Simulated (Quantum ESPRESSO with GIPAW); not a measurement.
# ³¹P powder pattern of CaHPO₄·2H₂O at rest

CaHPO₄·2H₂O, monoclinic, space group Cc (No. 9). The magnetic shielding tensors come from a GIPAW calculation (PBEsol, Quantum ESPRESSO), after the atoms had been relaxed with PBEsol-D3(BJ) in the given cell. Shifts (zero: 85 % H₃PO₄ in water) follow from the shieldings by a line fitted to 5 measured values of other solids, which scatter about it by 0.8 ppm. The plot shows what the P site would give in a powder that doesn't spin, from the shielding tensor alone; couplings to other nuclei are left out, and 1.5 ppm of broadening is added. The tensor is scaled by the slope of the line, as the shift is.

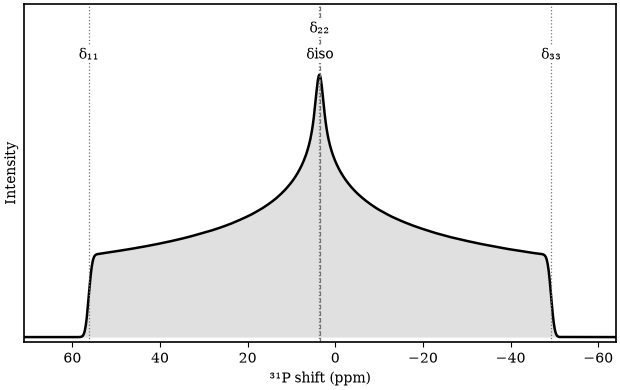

Each P atom has four O at 1.53 to 1.62 Å, none of them bridging. The pattern begins at δ₁₁ = 56.3 ppm, peaks at δ₂₂ = 3.6 ppm and ends at δ₃₃ = −49.2 ppm: the shifts with the field along each of the tensor's own axes. The span is 105.5 ppm and the skew 0.00; the mean of the three, 3.5 ppm, is where the line stands under fast magic-angle spinning.

Measured cost of this study's runs, whether or not they are used above (PBEsol, CaPH5O6, 26 atoms, k-mesh 3×3×3, cutoff 40 Ry), all on 4 MPI ranks of Arm Neoverse V1, shared host:

| program | run | wall time |
| --- | --- | --- |
| Quantum ESPRESSO's pw.x | SCF | 2.4 min |
| Quantum ESPRESSO's gipaw.x | NMR shieldings | 23 min |

Each time is that of one step. Some steps read the files of earlier runs, which need not all be listed here.

[This study's Quantum ESPRESSO runs used a patched development version (8.0dev).]
